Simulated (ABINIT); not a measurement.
# Quasiparticle gap of AgBr (Bromargyrite) in ABINIT

How does a plane-wave GW calculation on AgBr (Bromargyrite) run from the first input to the gap?

Method: PBE and many-body steps on it, plane waves, in ABINIT 10.8.3.

**1. The structure**

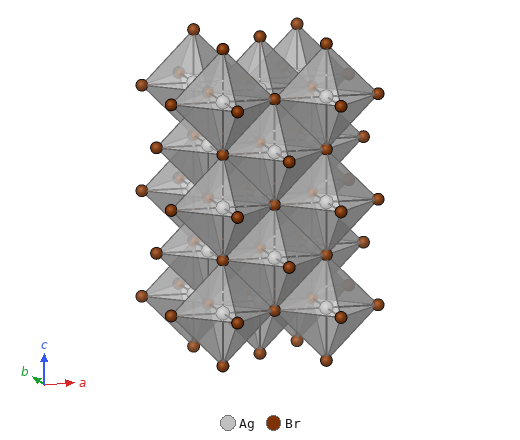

Start, viewed slightly off an axis; silver light grey, bromine brown. 1×1×2 cells are drawn. This picture shows the conventional cell, with its axes. Some periodic images of atoms are drawn too.

The cell and positions come from the Crystallography Open Database and are kept as given unless a step says otherwise.

**2. Ground state**

This step: ABINIT 10.8.3; DFT, PBE, plane waves, norm-conserving pseudopotentials.

The ground-state density comes first.

run.abi

```
acell 3*1.0 Angstrom
rprim 
  0.000000000000 2.887250000000 2.887250000000
  2.887250000000 0.000000000000 2.887250000000
  2.887250000000 2.887250000000 0.000000000000
ntypat 2
znucl 47 35
natom 2
typat 1 2
xred 
  0.000000000000 0.000000000000 0.000000000000
  0.500000000000 0.500000000000 0.500000000000
pp_dirpath "pseudos"
pseudos "Ag.upf, Br.upf"
ecut 37
ngkpt 6 6 6
nshiftk 1
shiftk 0 0 0
kptopt 1
chksymbreak 0
nband 18
occopt 1
tolvrs 1e-10
nstep 60
prtwf 0
optforces 0
optstress 0
indata_prefix "in"
outdata_prefix "out"
tmpdata_prefix "tmp"
```

Launch:

```console
> OMP_NUM_THREADS=1 mpirun -n 8 abinit run.abi > log
```

Numbers of over 12 decimals in the logs are rounded to 6 here.

Log:

```text
.Version 10.8.3 of ABINIT. v10.8.2 released Aug 2026.

 Symmetries : space group Fm -3 m (#225); Bravais cF (face-center cubic)
================================================================================
 Values of the parameters that define the memory need of the present run
     intxc =       0    ionmov =       0      iscf =       7    lmnmax =       6
     lnmax =       6     mgfft =      45  mpssoang =       3    mqgrid =    3001
     natom =       2  nloc_mem =       1    nspden =       1   nspinor =       1
    nsppol =       1      nsym =      48    n1xccc =    2501    ntypat =       2
    occopt =       1   xclevel =       2
-    mband =          18        mffmem =           1         mkmem =           2
       mpw =        3515          nfft =       91125          nkpt =          16
================================================================================
  Rough estimation (10% accuracy) of disk space for files :
================================================================================

--------------------------------------------------------------------------------
------------- Echo of variables that govern the present computation ------------
--------------------------------------------------------------------------------
 -outvars: echo values of preprocessed input variables --------
            acell      1.8897261259E+00  1.8897261259E+00  1.8897261259E+00 Bohr

      chksymbreak           0
             ecut      3.70000000E+01 Hartree
-          fftalg         312

              ixc     -101130
              kpt      0.00000000E+00  0.00000000E+00  0.00000000E+00
                       1.66666667E-01  0.00000000E+00  0.00000000E+00
                       3.33333333E-01  0.00000000E+00  0.00000000E+00
                       5.00000000E-01  0.00000000E+00  0.00000000E+00
                       1.66666667E-01  1.66666667E-01  0.00000000E+00
                       3.33333333E-01  1.66666667E-01  0.00000000E+00
                       5.00000000E-01  1.66666667E-01  0.00000000E+00
                      -3.33333333E-01  1.66666667E-01  0.00000000E+00
                      -1.66666667E-01  1.66666667E-01  0.00000000E+00
   [... 5 further rows ...]
                      -3.33333333E-01  3.33333333E-01  1.66666667E-01
                      -3.33333333E-01  5.00000000E-01  1.66666667E-01
         kptrlatt        6    0    0      0    6    0      0    0    6
          kptrlen      4.62966435E+01
P           mkmem           2
            natom           2
            nband          18
            ngfft          45      45      45
             nkpt          16
            nstep          60
             nsym          48
           ntypat           2
              occ      2.000000  2.000000  2.000000  2.000000  2.000000  2.000000
                       2.000000  2.000000  2.000000  2.000000  2.000000  2.000000
                       2.000000  0.000000  0.000000  0.000000  0.000000  0.000000
        optforces           0
        optstress           0
            prtwf           0
            rprim      0.0000000000E+00  2.8872500000E+00  2.8872500000E+00
[...]
spgroup         225

           tolvrs      1.00000000E-10

             xred      0.0000000000E+00  0.0000000000E+00  0.0000000000E+00
[...]
znucl       47.00000   35.00000

================================================================================

 chkinp: Checking input parameters for consistency.

================================================================================
== DATASET  1 ==================================================================
-   mpi_nproc: 8, omp_nthreads: 1 (-1 if OMP is not activated)

--- !DatasetInfo
iteration_state: {dtset: 1, }
dimensions: {natom: 2, nkpt: 16, mband: 18, nsppol: 1, nspinor: 1, nspden: 1, mpw: 3515, }
cutoff_energies: {ecut:  37.0, pawecutdg:  -1.0, }
electrons: {nelect:   2.60000000E+01, charge:   0.00000000E+00, occopt:   1.00000000E+00, tsmear:   1.00000000E-02, }

 Real(R)+Recip(G) space primitive vectors, cartesian coordinates (Bohr,Bohr^-1):
 R(1)=  0.0000000  5.4561118  5.4561118  G(1)= -0.0916404  0.0916404  0.0916404
 R(2)=  5.4561118  0.0000000  5.4561118  G(2)=  0.0916404 -0.0916404  0.0916404
 R(3)=  5.4561118  5.4561118  0.0000000  G(3)=  0.0916404  0.0916404 -0.0916404
 Unit cell volume ucvol=  3.2484768E+02 bohr^3
 Angles (23,13,12)=  6.00000000E+01  6.00000000E+01  6.00000000E+01 degrees

 getcut: wavevector=  0.0000  0.0000  0.0000  ngfft=  45  45  45
         ecut(hartree)=     37.000   => boxcut(ratio)=   2.08252

--- Pseudopotential description ------------------------------------------------
- Ag Generated using ONCVPSP code by D. R. Hamann
- 47.00000  19.00000  171031                  znucl, zion, pspdat
12 -101130 2 -1 1538                          pspcod,pspxc,lmax,lloc,mmax
     nproj     2     2     2
  pspatm : epsatm=   27.55768671
         --- l  ekb(1:nproj) -->
[...]
pspatm: atomic psp has been read  and splines computed

- Br Generated using ONCVPSP code by D. R. Hamann
- 35.00000   7.00000  171031                  znucl, zion, pspdat
12 -101130 2 -1 1098                          pspcod,pspxc,lmax,lloc,mmax
     nproj     2     2     2
  pspatm : epsatm=   11.64859065
         --- l  ekb(1:nproj) -->
[...]
2    2.589748    0.385882
 pspatm: atomic psp has been read  and splines computed

   1.01936321E+03                                ecore*ucvol(ha*bohr**3)
--------------------------------------------------------------------------------

_setup2: Arith. and geom. avg. npw (full set) are    3492.727    3492.710

================================================================================

--- !BeginCycle
iteration_state: {dtset: 1, }
solver: {iscf: 7, nstep: 60, nline: 4, wfoptalg: 0, }
tolerances: {tolvrs: 1.00E-10, }

     iter   Etot(hartree)      deltaE(h)  residm     vres2
 ETOT  1  -170.55367081920    -1.706E+02 2.277E-01 8.928E+01
 ETOT  2  -170.77179972359    -2.181E-01 5.234E-02 2.577E+01
 ETOT  3  -170.77456752245    -2.768E-03 9.878E-03 8.805E-01
 ETOT  4  -170.77474853044    -1.810E-04 2.697E-04 1.035E-01
 ETOT  5  -170.77475412196    -5.592E-06 2.135E-04 3.543E-03
 ETOT  6  -170.77475429011    -1.681E-07 1.401E-04 5.676E-04
 ETOT  7  -170.77475433908    -4.897E-08 1.123E-04 8.952E-07
 ETOT  8  -170.77475433915    -7.617E-11 6.452E-05 1.690E-08
 ETOT  9  -170.77475433914     1.262E-11 5.126E-05 9.343E-11

 At SCF step    9       vres2   =  9.34E-11 < tolvrs=  1.00E-10 =>converged.

--- !ResultsGS
iteration_state: {dtset: 1, }
comment   : Summary of ground state results
lattice_vectors:
- [  0.0000000,   5.4561118,   5.4561118, ]
- [  5.4561118,   0.0000000,   5.4561118, ]
- [  5.4561118,   5.4561118,   0.0000000, ]
lattice_lengths: [   7.71611,    7.71611,    7.71611, ]
lattice_angles: [ 60.000,  60.000,  60.000, ] # degrees, (23, 13, 12)
lattice_volume:   3.2484768E+02
convergence: {deltae:  1.262E-11, res2:  9.343E-11, residm:  5.126E-05, diffor:  0.000E+00, }
etotal    :  -1.70774754E+02
entropy   :   0.00000000E+00
fermie    :   1.71325998E-01
cartesian_stress_tensor: null
pressure_GPa: null
xred      :
- [  0.0000E+00,   0.0000E+00,   0.0000E+00, Ag]
- [  5.0000E-01,   5.0000E-01,   5.0000E-01, Br]
cartesian_forces: null
force_length_stats: {min: null, max: null, mean: null, }

 Integrated electronic density in atomic spheres:
 ------------------------------------------------
 Atom  Sphere_radius  Integrated_density
    1        2.00000         16.40320830
    2        2.00000          4.19234767
================================================================================

 ----iterations are completed or convergence reached----

 Mean square residual over all n,k,spin=   17.826E-08; max=  51.263E-06
 reduced coordinates (array xred) for    2 atoms
       0.000000000000      0.000000000000      0.000000000000
       0.500000000000      0.500000000000      0.500000000000
 rms dE/dt=  0.0000E+00; max dE/dt=  0.0000E+00; dE/dt below (all hartree)
    1       0.000000000000      0.000000000000      0.000000000000
    2       0.000000000000      0.000000000000      0.000000000000

 cartesian coordinates (angstrom) at end:
    1      0.000000     0.000000     0.000000
    2      2.887250     2.887250     2.887250
 length scales=  1.889726125908  1.889726125908  1.889726125908 bohr
              =  1.000000000000  1.000000000000  1.000000000000 angstroms
 prteigrs : about to open file out_EIG
 Fermi (or HOMO) energy (hartree) =   0.17133   Average Vxc (hartree)=  -0.36970
 Eigenvalues (hartree) for nkpt=  16  k points:
 kpt#   1, nband= 18, wtk=  0.00463, kpt=  0.0000  0.0000  0.0000 (reduced coord)
  -3.13926   -1.79869   -1.79869   -1.79869   -0.37877    0.07132    0.07132    0.07132
   0.07133    0.07133    0.10269    0.10269    0.10269    0.19618    0.53633    0.53633
   0.53633    0.58355
 prteigrs : prtvol=0 or 1, do not print more k-points.

--- !EnergyTerms
iteration_state     : {dtset: 1, }
comment             : Components of total free energy in Hartree
kinetic             :  5.76890731150913E+01
hartree             :  5.25853306808621E+01
xc                  : -2.83645811271827E+01
Ewald energy        : -9.94143125350049E+01
psp_core            :  3.13797289705744E+00
local_psp           : -1.56571385305270E+02
non_local_psp       :  1.63147935305957E-01
total_energy        : -1.70774754339141E+02
total_energy_eV     : -4.64701780138489E+03
band_energy         : -1.66197525756750E+01

== END DATASET(S) ==============================================================
================================================================================

 -outvars: echo values of variables after computation  --------
           etotal     -1.7077475434E+02
            nband          18
             nkpt          16
          spgroup         225
 [... the other variables as echoed above ...]

 Calculation completed.
```

It took 6.7 s on 8 MPI ranks of Arm Neoverse V2, shared host; peak memory 0.61 GiB; 53 s of CPU time.

This step gave:

```yaml
total_energy: -4647.0178 eV
gap: 0.6762 eV
k_of_the_valence_top: 0.5, 0, 0
k_of_the_conduction_bottom: 0, 0, 0
least_direct_gap: 2.544 eV
```

The gap is indirect, with the least direct gap 1.87 eV higher.

**3. Bands along the symmetry lines**

Levels along a band path, at the cheap level, show where the edges lie and whether the meshes to come will hold them.

run.abi

```
acell 3*1.0 Angstrom
rprim 
  0.000000000000 2.887250000000 2.887250000000
  2.887250000000 0.000000000000 2.887250000000
  2.887250000000 2.887250000000 0.000000000000
ntypat 2
znucl 47 35
natom 2
typat 1 2
xred 
  0.000000000000 0.000000000000 0.000000000000
  0.500000000000 0.500000000000 0.500000000000
pp_dirpath "pseudos"
pseudos "Ag.upf, Br.upf"
ecut 37
iscf -2
irdden 1
kptopt 0
nkpt 50
kpt 
  0.00000000 0.00000000 0.00000000
  0.06250000 0.00000000 0.06250000
  0.12500000 0.00000000 0.12500000
  0.18750000 0.00000000 0.18750000
  0.25000000 0.00000000 0.25000000
  0.31250000 0.00000000 0.31250000
  0.37500000 0.00000000 0.37500000
  0.43750000 0.00000000 0.43750000
  0.50000000 0.00000000 0.50000000
  0.51562500 0.03125000 0.51562500
  0.53125000 0.06250000 0.53125000
  0.54687500 0.09375000 0.54687500
  0.56250000 0.12500000 0.56250000
  0.57812500 0.15625000 0.57812500
  0.59375000 0.18750000 0.59375000
  0.60937500 0.21875000 0.60937500
  0.62500000 0.25000000 0.62500000
  0.37500000 0.37500000 0.75000000
  0.32812500 0.32812500 0.65625000
  0.28125000 0.28125000 0.56250000
  0.23437500 0.23437500 0.46875000
  0.18750000 0.18750000 0.37500000
  0.14062500 0.14062500 0.28125000
  0.09375000 0.09375000 0.18750000
  0.04687500 0.04687500 0.09375000
  0.00000000 0.00000000 0.00000000
  0.06250000 0.06250000 0.06250000
  0.12500000 0.12500000 0.12500000
  0.18750000 0.18750000 0.18750000
  0.25000000 0.25000000 0.25000000
  0.31250000 0.31250000 0.31250000
  0.37500000 0.37500000 0.37500000
  0.43750000 0.43750000 0.43750000
  0.50000000 0.50000000 0.50000000
  0.50000000 0.46875000 0.53125000
  0.50000000 0.43750000 0.56250000
  0.50000000 0.40625000 0.59375000
  0.50000000 0.37500000 0.62500000
  0.50000000 0.34375000 0.65625000
  0.50000000 0.31250000 0.68750000
  0.50000000 0.28125000 0.71875000
  0.50000000 0.25000000 0.75000000
  0.50000000 0.21875000 0.71875000
  0.50000000 0.18750000 0.68750000
  0.50000000 0.15625000 0.65625000
  0.50000000 0.12500000 0.62500000
  0.50000000 0.09375000 0.59375000
  0.50000000 0.06250000 0.56250000
  0.50000000 0.03125000 0.53125000
  0.50000000 0.00000000 0.50000000
istwfk *1
nband 20
nbdbuf 2
tolwfr 1e-08
nstep 40
prtwf 0
prtvol 0
indata_prefix "in"
outdata_prefix "out"
tmpdata_prefix "tmp"
```

Log:

```text
.Version 10.8.3 of ABINIT. v10.8.2 released Aug 2026.

 Symmetries : space group Fm -3 m (#225); Bravais cF (face-center cubic)
[... echo of the input left out ...]
== DATASET  1 ==================================================================
-   mpi_nproc: 8, omp_nthreads: 1 (-1 if OMP is not activated)

--- !DatasetInfo
iteration_state: {dtset: 1, }
dimensions: {natom: 2, nkpt: 50, mband: 20, nsppol: 1, nspinor: 1, nspden: 1, mpw: 3523, }
cutoff_energies: {ecut:  37.0, pawecutdg:  -1.0, }
electrons: {nelect:   2.60000000E+01, charge:   0.00000000E+00, occopt:   1.00000000E+00, tsmear:   1.00000000E-02, }

 Real(R)+Recip(G) space primitive vectors, cartesian coordinates (Bohr,Bohr^-1):
 R(1)=  0.0000000  5.4561118  5.4561118  G(1)= -0.0916404  0.0916404  0.0916404
 R(2)=  5.4561118  0.0000000  5.4561118  G(2)=  0.0916404 -0.0916404  0.0916404
 R(3)=  5.4561118  5.4561118  0.0000000  G(3)=  0.0916404  0.0916404 -0.0916404
 Unit cell volume ucvol=  3.2484768E+02 bohr^3
 Angles (23,13,12)=  6.00000000E+01  6.00000000E+01  6.00000000E+01 degrees

 getcut: wavevector=  0.0000  0.0000  0.0000  ngfft=  45  45  45
         ecut(hartree)=     37.000   => boxcut(ratio)=   2.08252

--- Pseudopotential description ------------------------------------------------
- Ag Generated using ONCVPSP code by D. R. Hamann
- 47.00000  19.00000  171031                  znucl, zion, pspdat
12 -101130 2 -1 1538                          pspcod,pspxc,lmax,lloc,mmax
     nproj     2     2     2
  pspatm : epsatm=   27.55768671
         --- l  ekb(1:nproj) -->
             0    9.557566   -0.414742
             1    3.443234   -0.133519
             2   -1.597169   -0.391124
 pspatm: atomic psp has been read  and splines computed

- Br Generated using ONCVPSP code by D. R. Hamann
- 35.00000   7.00000  171031                  znucl, zion, pspdat
12 -101130 2 -1 1098                          pspcod,pspxc,lmax,lloc,mmax
     nproj     2     2     2
  pspatm : epsatm=   11.64859065
         --- l  ekb(1:nproj) -->
[...]
pspatm: atomic psp has been read  and splines computed

--------------------------------------------------------------------------------

================================================================================
 prteigrs : about to open file out_EIG
 Non-SCF case, kpt    1 (  0.00000  0.00000  0.00000), residuals and eigenvalues=
  2.55E-09  1.16E-09  1.69E-09  6.89E-09  1.71E-09  2.91E-09  9.78E-09  9.93E-09
  5.41E-09  7.74E-09  4.62E-09  8.12E-09  6.66E-09  7.12E-10  4.94E-09  7.58E-09
  2.75E-09  7.04E-09  8.50E-09  2.22E-09
 -3.1393E+00 -1.7987E+00 -1.7987E+00 -1.7987E+00 -3.7877E-01  7.1318E-02
  7.1318E-02  7.1318E-02  7.1331E-02  7.1331E-02  1.0269E-01  1.0269E-01
  1.0269E-01  1.9618E-01  5.3632E-01  5.3632E-01  5.3632E-01  5.8355E-01
  6.0253E-01  6.0253E-01
 Non-SCF case, kpt    2 (  0.06250  0.00000  0.06250), residuals and eigenvalues=
[...]
6.0453E-01  6.1555E-01
 Non-SCF case, kpt    3 (  0.12500  0.00000  0.12500), residuals and eigenvalues=
[...]
7.86E-09  6.35E-09  4.00E-06  4.30E-05
[...]
6.4412E-01  6.4481E-01
[...]
Non-SCF case, kpt   49 (  0.50000  0.03125  0.53125), residuals and eigenvalues=
[...]
7.1649E-01  7.2088E-01
 Non-SCF case, kpt   50 (  0.50000  0.00000  0.50000), residuals and eigenvalues=
[...]
6.1753E-02  7.0441E-02  7.0441E-02  7.6982E-02  8.5740E-02  8.5740E-02
  8.9025E-02  2.3161E-01  4.3198E-01  5.0194E-01  5.7441E-01  5.7441E-01
  7.1947E-01  7.1977E-01

--- !ResultsGS
iteration_state: {dtset: 1, }
comment   : Summary of ground state results
lattice_vectors:
- [  0.0000000,   5.4561118,   5.4561118, ]
- [  5.4561118,   0.0000000,   5.4561118, ]
- [  5.4561118,   5.4561118,   0.0000000, ]
lattice_lengths: [   7.71611,    7.71611,    7.71611, ]
lattice_angles: [ 60.000,  60.000,  60.000, ] # degrees, (23, 13, 12)
lattice_volume:   3.2484768E+02
convergence: {deltae:  0.000E+00, res2:  0.000E+00, residm:  9.983E-09, diffor:  0.000E+00, }
etotal    :  -1.70774754E+02
entropy   :   0.00000000E+00
fermie    :   1.71325998E-01
cartesian_stress_tensor: null
pressure_GPa: null
xred      :
- [  0.0000E+00,   0.0000E+00,   0.0000E+00, Ag]
- [  5.0000E-01,   5.0000E-01,   5.0000E-01, Br]
cartesian_forces: null
force_length_stats: {min: null, max: null, mean: null, }

 Integrated electronic density in atomic spheres:
 ------------------------------------------------
 Atom  Sphere_radius  Integrated_density
[...]
================================================================================

 ----iterations are completed or convergence reached----

 Mean square residual over all n,k,spin=   45.901E-10; max=  99.828E-10
 reduced coordinates (array xred) for    2 atoms
       0.000000000000      0.000000000000      0.000000000000
       0.500000000000      0.500000000000      0.500000000000

 cartesian coordinates (angstrom) at end:
[...]
length scales=  1.889726125908  1.889726125908  1.889726125908 bohr
              =  1.000000000000  1.000000000000  1.000000000000 angstroms
 prteigrs : about to open file out_EIG
 Eigenvalues (hartree) for nkpt=  50  k points:
 kpt#   1, nband= 20, wtk=  1.00000, kpt=  0.0000  0.0000  0.0000 (reduced coord)
[...]
kpt#   2, nband= 20, wtk=  1.00000, kpt=  0.0625  0.0000  0.0625 (reduced coord)
[...]
kpt#   3, nband= 20, wtk=  1.00000, kpt=  0.1250  0.0000  0.1250 (reduced coord)
[...]
kpt#  49, nband= 20, wtk=  1.00000, kpt=  0.5000  0.0313  0.5313 (reduced coord)
[...]
0.56817    0.57582    0.71649    0.72088
 kpt#  50, nband= 20, wtk=  1.00000, kpt=  0.5000  0.0000  0.5000 (reduced coord)
  -3.13926   -1.79875   -1.79872   -1.79872   -0.36207    0.01888    0.06175    0.07044
   0.07044    0.07698    0.08574    0.08574    0.08902    0.23161    0.43198    0.50194
   0.57441    0.57441    0.71947    0.71977

== END DATASET(S) ==============================================================
================================================================================

 -outvars: echo values of variables after computation  --------
            nband          20
             nkpt          50
          spgroup         225
 [... the other variables as echoed above ...]

 Calculation completed.
```

Run time: 8.9 s. Hardware: 8 MPI ranks; peak memory 0.54 GiB; 70 s of CPU time.

Numbers from this step:

```yaml
gap: 0.6762 eV
k_of_the_valence_top: 0.5, 0.5, 0.5
k_of_the_conduction_bottom: 0, 0, 0
least_direct_gap: 2.544 eV
```

The gap is 0.676 eV, as in the run before at this level.

Electronic bands along the path, in eV, zero at the top of the highest filled band:

```tsv
point	band 10	band 11	band 12	band 13	band 14	band 15	band 16	band 17
Γ	-2.72	-1.87	-1.87	-1.87	0.68	9.93	9.93	9.93
X	-2.57	-2.33	-2.33	-2.24	1.64	7.09	9.00	10.97
U	-2.38	-2.16	-1.97	-1.17	2.98	6.84	8.21	9.15
jump to K	-2.38	-2.16	-1.97	-1.17	2.98	6.84	8.21	9.15
Γ	-2.72	-1.87	-1.87	-1.87	0.68	9.93	9.93	9.93
L	-2.43	-2.10	0.00	0.00	3.79	6.49	6.81	6.81
W	-2.32	-2.23	-2.23	-1.48	3.76	7.15	7.68	7.68
X	-2.57	-2.33	-2.33	-2.24	1.64	7.09	9.00	10.97
```

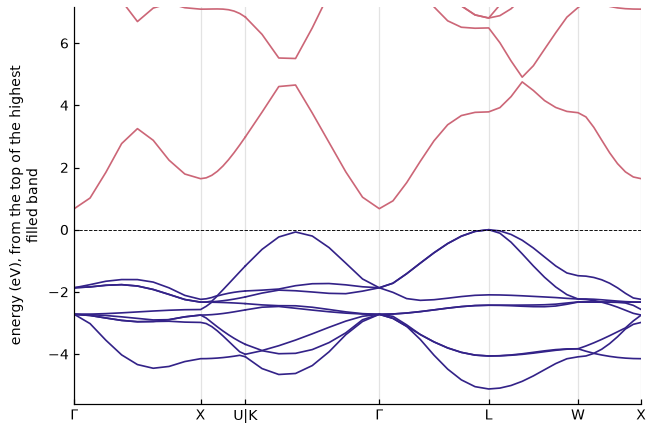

Electronic bands along the path; lines of filled and empty bands in two colours.

[end of part 1 of 2]

[Paths, hosts, dates, memory and timing lines, banners, echoed tables and standing remarks are left out of the program output.]

[Logs are printed without paths, hosts, clocks, repeated set-up lines and the standing remarks that a program may print on its own settings, such as how far it seeks lower states.]

[Runs of the session that timed out or met a known fault of the program may be left out.]

[Hosts, paths, dates, database ids (printed as entryN), source tags and the programs' standing remarks are cut or masked in the printed files.]

[G0W0 gaps are taken among the corrected bands and points alone; a level outside them can change the order at an edge.]

[Where the unnamed code stands beside ABINIT at settings called matched, ABINIT's density can come from a denser mesh and the files from another edition; pairs whose starting gaps differed by over 0.03 eV were left out, so agreement reads better than it is.]
